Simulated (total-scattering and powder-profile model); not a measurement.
# Peak widths in the powder pattern of Be₂B: size and strain

Be₂B, cubic, space group Fm3̄m (No. 225), with a = 4.670 Å. The lines were simulated for Cu Kα₁ and Kα₂ radiation with everything equal but the crystallites: large ones, ones of 20 nm and 8 nm, and ones with a microstrain of 0.4 %. The left panel shows the shape that the simulation gives one line, without its neighbours; the right one shows the widths of all lines. All widths are those of the Kα₁ line alone; the Kα₂ line beside it widens the peak that is measured.

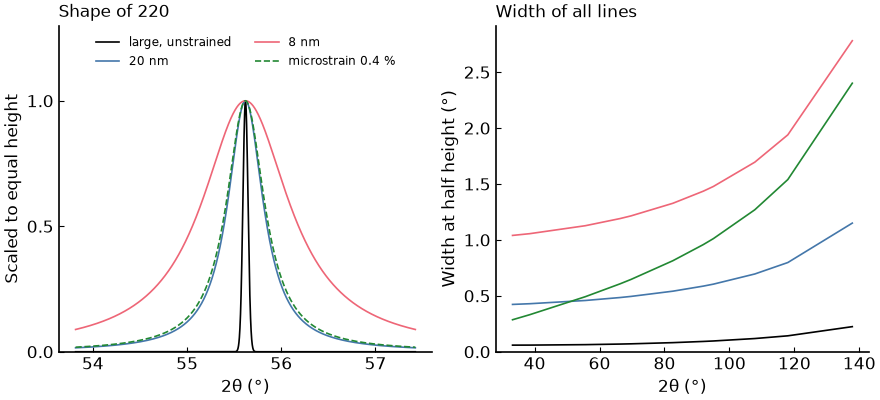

(220) at 55.6° is 0.064° wide for large, unstrained crystallites, which is the instrument's share, and 1.127° for crystallites of 8 nm. Scherrer's formula D = 0.9λ/(β cos θ), with the difference of 1.063° as β, gives 8.4 nm, close to the 8 nm put in. Microstrain, a spread of the lattice constants, broadens lines by 4ε tan θ and so acts most at high angles (0.286° to 2.401° wide over this range at 0.4 %), while the size broadens them by 1/cos θ, nearly evenly at low angles. That difference tells the two apart.
